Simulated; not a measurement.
# Electron–phonon coupling along the phonon dispersion of Tl

Tl, hexagonal, space group P6₃/mmc (No. 194), a = 3.571 Å and c = 5.671 Å. Computed with PBE: phonons by linear response on 3 × 3 × 2 wavevectors and couplings interpolated to an 18 × 18 × 12 mesh, at the computed lattice constants. The area of each dot shows the half width of that phonon.

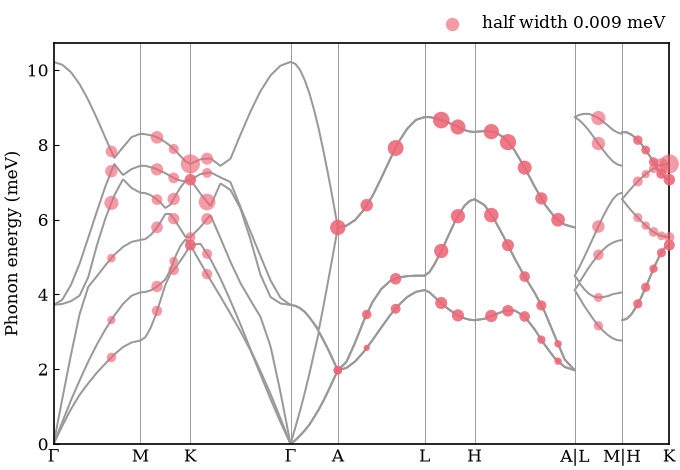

Phonons decay into electron–hole pairs, which gives them a width. The largest half width on these lines is 0.018 meV, for a phonon of 7.5 meV at K. Dots stand at the 21 wavevectors for which widths are at hand; bare stretches of the lines say nothing on damping. Summed over the whole zone the coupling constant is λ = 1.03. Halving the mesh of the coupling within this run changes λ by 9 %, so it is settled no better than that.

Spin–orbit coupling is left out; with Tl in the crystal it can change these values noticeably.

Measured cost: 9.1 min on 4 threads of Arm Neoverse V1, shared host (DFPT phonons and electron-phonon coupling, PBE, Tl, 2 atoms, k-mesh 12×12×6, cutoff 420 eV, q-mesh 3×3×2, dense mesh 18×18×12).
